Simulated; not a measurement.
# C₂H₈Si: geometry relaxation

System: C₂H₈Si.
Method: RKS PBE0-D4/def2-TZVP.

Figures and captions count atoms from 1; the log counts them from 0 in places.

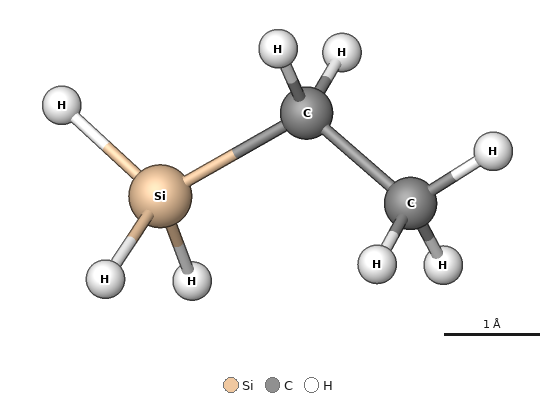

*The structure as given in the input (ball-and-stick view, seen at a tilt).*

**The input**
```yaml
crystal:
  periodic: [false, false, false]
  atoms:
    - {symbol: Si, position_ang: [-0.344125, -0.193512, 1.443841]}
    - {symbol: C, position_ang: [0.889309, -0.299799, 0.039065]}
    - {symbol: C, position_ang: [0.299213, -0.867161, -1.249032]}
    - {symbol: H, position_ang: [0.264227, 0.373144, 2.676334]}
    - {symbol: H, position_ang: [-1.487661, 0.695044, 1.060450]}
    - {symbol: H, position_ang: [-0.926714, -1.526872, 1.752905]}
    - {symbol: H, position_ang: [1.297117, 0.701416, -0.135626]}
    - {symbol: H, position_ang: [1.729813, -0.914008, 0.380259]}
    - {symbol: H, position_ang: [-0.108057, -1.869924, -1.096096]}
    - {symbol: H, position_ang: [-0.508995, -0.237573, -1.629336]}
    - {symbol: H, position_ang: [1.054389, -0.934753, -2.035671]}
basis:
  gaussian: {orbitals: def2-TZVP}
hamiltonian: {xc: pbe0, dispersion: d4}
relax: {f_tol: 0.005, max_steps: 200}
```

Launched with:
```bash
dft run in.yaml --threads 8 --pin off --events-out ev --progress --plain --max-ram 19148MiB
```

**What the program printed**
```
Functional definition: PBE0
  name "PBE0"
  cite "Adamo & Barone, J. Chem. Phys. 110, 6158 (1999) doi:10.1063/1.478522"
  cite "Perdew, Burke & Ernzerhof, Phys. Rev. Lett. 77, 3865 (1996) doi:10.1103/PhysRevLett.77.3865"
  parent pbe
  parameter a = 0.25
  parameter kappa = 0.804
  parameter beta = 0.06672455060314922
  exchange = (1 - a)*pbe_x(kappa = kappa, mu = beta*pi^2/3) + a*exact_x
  correlation = pbe_c(beta = beta)
980 factors; their error is unknown
mean field evaluation 1: about -10070.0411 eV, gradient 5.5e1 eV
mean field evaluation 2: about -10065.7064 eV, gradient 6.6e1 eV
mean field evaluation 4: about -10077.0018 eV, gradient 1.6e0 eV
mean field evaluation 8: about -10077.0303 eV, gradient 5.2e-2 eV
mean field -10077.03033839 eV, -370.3240344795 hartree, gradient 7.8e-6 eV, S^2 0.000000; 0 other end points of the search recorded, 0 dependent functions left out
the calculation of the forces begins
reference -10077.03037048 eV, -370.3240356588 hartree; 17, 17 occupied and 130, 130 virtual orbitals, 980 factors
relax step   1: F+E_penalty+E_count = -10077.17804172 eV  Δ(F+E_penalty+E_count) = +0.000e0 eV  max|allowed force component| = 3.202e-1 eV/Å  Δτ_max = 0.0000 Å  (25 SCF iters, accepted)
these checks for a lower state are left out or cut short: starts, cluster_reference, orbital_swaps, neighbouring_geometries, increment
980 factors; their error is unknown
mean field evaluation 16: about -10077.0089 eV, gradient 1.0e0 eV
mean field -10077.03379735 eV, -370.3241615940 hartree, gradient 1.7e-5 eV, S^2 0.000000; 0 other end points of the search recorded, 0 dependent functions left out
the calculation of the forces begins
reference -10077.03382948 eV, -370.3241627744 hartree; 17, 17 occupied and 130, 130 virtual orbitals, 980 factors
relax step   2: F+E_penalty+E_count = -10077.18161308 eV  Δ(F+E_penalty+E_count) = -3.571e-3 eV  max|allowed force component| = 4.213e-2 eV/Å  Δτ_max = 0.0194 Å  (29 SCF iters, accepted)
these checks for a lower state are left out or cut short: starts, cluster_reference, orbital_swaps, neighbouring_geometries, increment
980 factors; their error is unknown
mean field -10077.03421688 eV, -370.3241770114 hartree, gradient 1.8e-5 eV, S^2 0.000000; 0 other end points of the search recorded, 0 dependent functions left out
the calculation of the forces begins
reference -10077.03424903 eV, -370.3241781926 hartree; 17, 17 occupied and 130, 130 virtual orbitals, 980 factors
relax step   3: F+E_penalty+E_count = -10077.18192092 eV  Δ(F+E_penalty+E_count) = -3.078e-4 eV  max|allowed force component| = 2.859e-2 eV/Å  Δτ_max = 0.0073 Å  (30 SCF iters, accepted)
these checks for a lower state are left out or cut short: starts, cluster_reference, orbital_swaps, neighbouring_geometries, increment
980 factors; their error is unknown
mean field evaluation 32: about -10077.0340 eV, gradient 3.6e-1 eV
mean field -10077.03423302 eV, -370.3241776044 hartree, gradient 1.7e-5 eV, S^2 0.000000; 0 other end points of the search recorded, 0 dependent functions left out
the calculation of the forces begins
reference -10077.03426515 eV, -370.3241787852 hartree; 17, 17 occupied and 130, 130 virtual orbitals, 980 factors
relax step   4: F+E_penalty+E_count = -10077.18197371 eV  Δ(F+E_penalty+E_count) = -5.279e-5 eV  max|allowed force component| = 1.869e-3 eV/Å  Δτ_max = 0.0033 Å  (30 SCF iters, accepted)
```

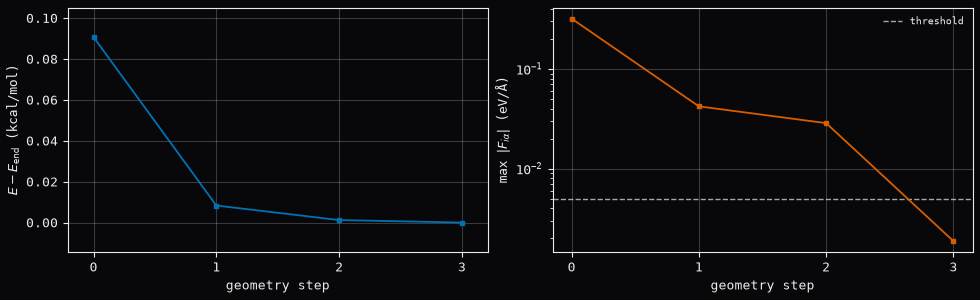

*Progress of the relaxation, step by step (the first geometry is step 0 here and step 1 in the log).*

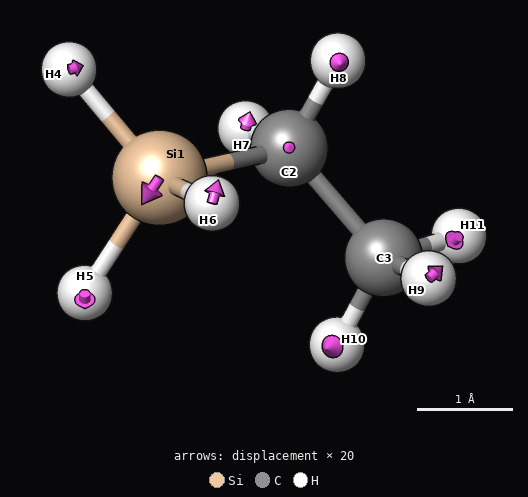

*The starting structure with the displacements as pink arrows, magnified 20 times (ball-and-stick view, seen at a tilt). The two geometries are laid on each other by the best rigid fit.*

The atom that moves furthest after the best rigid fit is Si1 (0.018 Å). Largest moves by element: Si 0.018 Å, H 0.016 Å, C 0.005 Å. Distances before and after: Si1–H5 1.498 → 1.489 Å, Si1–C2 1.872 → 1.877 Å. The energy falls by 0.09 kcal/mol in 3 geometry steps. The largest force component goes from 0.32 to 0.0019 eV/Å. (Atoms are counted from 1 in the order of the input.)

```
980 factors; their error is unknown
mean field -10077.03423302 eV, -370.3241776044 hartree, gradient 1.7e-5 eV, S^2 0.000000; 1 other end points of the search recorded, 0 dependent functions left out
the calculation of the forces begins
reference -10077.03426515 eV, -370.3241787852 hartree; 17, 17 occupied and 130, 130 virtual orbitals, 980 factors
Total energy: -10077.18200584 eV, -370.3296081554 hartree
Atom 0 at    -0.358382    -0.183001     1.439706 Å, force     0.001712    -0.000171    -0.000079 eV/Å
Atom 1 at     0.888330    -0.302790     0.042341 Å, force    -0.001181     0.000126     0.001869 eV/Å
Atom 2 at     0.300419    -0.865483    -1.248499 Å, force     0.001837     0.000396    -0.000439 eV/Å
Atom 3 at     0.269890     0.369326     2.670989 Å, force    -0.000630     0.000136     0.000196 eV/Å
Atom 4 at    -1.490990     0.702259     1.050079 Å, force    -0.000359     0.000439    -0.000704 eV/Å
Atom 5 at    -0.913607    -1.528371     1.756142 Å, force     0.000319    -0.000211    -0.000383 eV/Å
Atom 6 at     1.303924     0.695990    -0.129519 Å, force    -0.000382    -0.001121    -0.000719 eV/Å
Atom 7 at     1.724243    -0.922493     0.384424 Å, force    -0.000707    -0.000039    -0.000717 eV/Å
Atom 8 at    -0.097821    -1.872596    -1.099876 Å, force    -0.000131    -0.000215     0.000963 eV/Å
Atom 9 at    -0.518939    -0.243496    -1.618261 Å, force    -0.000721     0.000628     0.000981 eV/Å
Atom 10 at     1.051448    -0.923342    -2.040432 Å, force     0.000244     0.000032    -0.000968 eV/Å
Dipole moment:     0.128452    -0.010994    -0.139811 e Å
```

**Trajectory as extended XYZ (Å, eV, eV/Å), 4 frames, from step=1 to step=4**
```
11
Properties=species:S:1:pos:R:3:forces:R:3 step=1 energy=-10077.17804
Si   -0.3441   -0.1935    1.4438   -0.3202   0.2135  -0.0475
C     0.8893   -0.2998    0.0391    0.0473  -0.0522   0.0122
C     0.2992   -0.8672   -1.2490    0.0340   0.0188   0.0011
H     0.2642    0.3731    2.6763    0.0626  -0.0389   0.0222
H    -1.4877    0.6950    1.0604    0.1110  -0.0641   0.0117
H    -0.9267   -1.5269    1.7529    0.0655  -0.0589   0.0180
H     1.2971    0.7014   -0.1356    0.0017   0.0009   0.0113
H     1.7298   -0.9140    0.3803    0.0183  -0.0013  -0.0342
H    -0.1081   -1.8699   -1.0961   -0.0053   0.0061  -0.0031
H    -0.5090   -0.2376   -1.6293   -0.0244  -0.0074   0.0217
H     1.0544   -0.9348   -2.0357    0.0096  -0.0165  -0.0135
11
Properties=species:S:1:pos:R:3:forces:R:3 step=2 energy=-10077.18161
Si   -0.3590   -0.1827    1.4375   -0.0288   0.0054   0.0252
C     0.8880   -0.3017    0.0431    0.0118   0.0012  -0.0289
C     0.2997   -0.8665   -1.2467    0.0178   0.0141  -0.0051
H     0.2714    0.3626    2.6704   -0.0061   0.0169   0.0049
H    -1.4936    0.7057    1.0487    0.0421  -0.0376   0.0157
H    -0.9081   -1.5307    1.7526   -0.0194   0.0027  -0.0045
H     1.2989    0.6986   -0.1297    0.0109   0.0044  -0.0090
H     1.7275   -0.9181    0.3832   -0.0155   0.0036   0.0088
H    -0.1052   -1.8704   -1.0954   -0.0015  -0.0037   0.0007
H    -0.5139   -0.2396   -1.6205   -0.0090  -0.0038  -0.0023
H     1.0528   -0.9312   -2.0361   -0.0024  -0.0032  -0.0055
11
Properties=species:S:1:pos:R:3:forces:R:3 step=3 energy=-10077.18192
Si   -0.3586   -0.1830    1.4411    0.0131  -0.0031  -0.0255
C     0.8881   -0.3024    0.0420   -0.0070   0.0038   0.0065
C     0.3015   -0.8654   -1.2493   -0.0286  -0.0103   0.0117
H     0.2696    0.3683    2.6729    0.0012   0.0007  -0.0018
H    -1.4908    0.7023    1.0512   -0.0031   0.0025   0.0014
H    -0.9137   -1.5285    1.7561   -0.0012  -0.0033   0.0018
H     1.3025    0.6967   -0.1303    0.0040   0.0050   0.0020
H     1.7245   -0.9210    0.3839    0.0054  -0.0036   0.0027
H    -0.0993   -1.8716   -1.0990    0.0048   0.0038  -0.0038
H    -0.5173   -0.2429   -1.6199    0.0054  -0.0007  -0.0003
H     1.0520   -0.9264   -2.0415    0.0059   0.0052   0.0052
11
Properties=species:S:1:pos:R:3:forces:R:3 step=4 energy=-10077.18197
Si   -0.3584   -0.1830    1.4397    0.0017  -0.0002  -0.0001
C     0.8883   -0.3028    0.0423   -0.0012   0.0001   0.0019
C     0.3004   -0.8655   -1.2485    0.0018   0.0004  -0.0004
H     0.2699    0.3693    2.6710   -0.0006   0.0001   0.0002
H    -1.4910    0.7023    1.0501   -0.0004   0.0004  -0.0007
H    -0.9136   -1.5284    1.7561    0.0003  -0.0002  -0.0004
H     1.3039    0.6960   -0.1295   -0.0004  -0.0011  -0.0007
H     1.7242   -0.9225    0.3844   -0.0007   0.0000  -0.0007
H    -0.0978   -1.8726   -1.0999   -0.0001  -0.0002   0.0010
H    -0.5189   -0.2435   -1.6183   -0.0007   0.0006   0.0010
H     1.0514   -0.9233   -2.0404    0.0002   0.0000  -0.0010
```

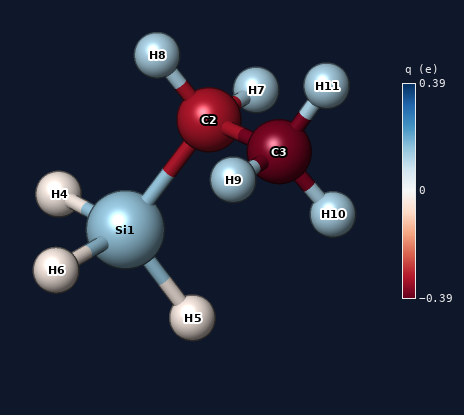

*Mulliken charges, as the colour of each atom (ball-and-stick view, seen at a tilt; atoms are numbered from 1 in the order of the input; Mulliken charges depend strongly on the basis).*

By element: Si +0.15, C −0.37 to −0.32 and H −0.03 to +0.13 e.

**Key numbers**

```csv
quantity,value
outcome,converged
total energy,−10077.1820 eV
mean-field energy,−10077.0343 eV
dispersion energy,−0.1477 eV
SCF solution under orbital rotations,stable
largest force (length of the vector) at the end,0.002 eV/Å
dipole moment,0.91 D
hardware,"8 threads of Intel Xeon, 31 GiB of memory available, shared host"
wall time,2.4 s (CPU time 15 s)
peak memory,0.56 GiB
```
